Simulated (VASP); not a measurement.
# Bands of MgSc₂Se₄ along high-symmetry lines

MgSc₂Se₄ in the cubic space group Fd3̄m, a = 11.096 Å. The plot shows bands taken from a PBEsol calculation by VASP (4 × 4 × 4 k-points). Dots are the computed points. Zero is the top of the valence band.

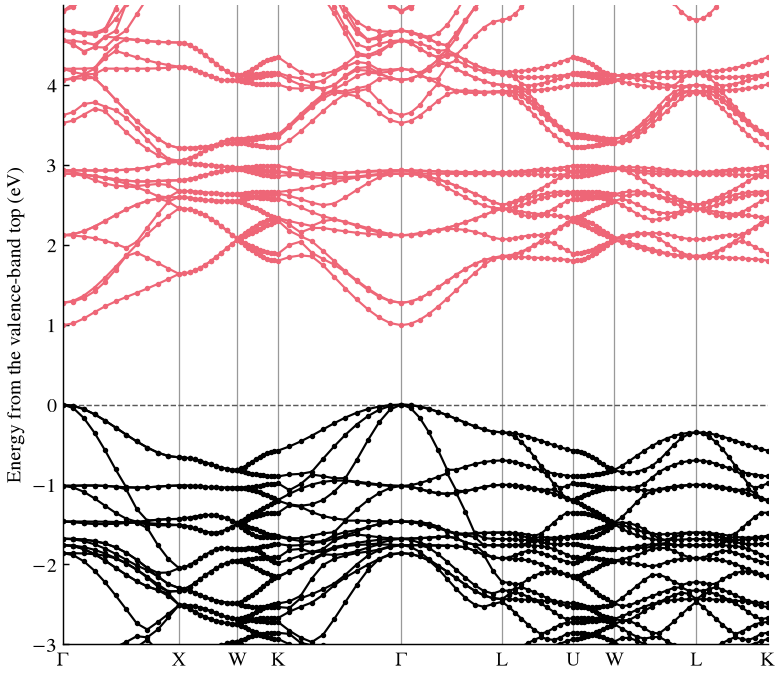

## Read from the plot

1. Where on the path does the valence band peak?
2. Where is the bottom of the conduction band?
3. Is the gap on this path direct, and how large is it?

## Answers

1. At Γ.
2. At Γ.
3. Direct, 0.99 eV.

PBEsol as a rule gives too small a gap, so the measured one is probably larger. Spin–orbit coupling isn't included.

Measured cost: 5.5 min on 8 MPI ranks of AMD EPYC 7R43 (Zen 3), shared host (VASP, SCF and bands, PBEsol, MgSc2Se4, 14 atoms, k-mesh 4×4×4, cutoff 400 eV).
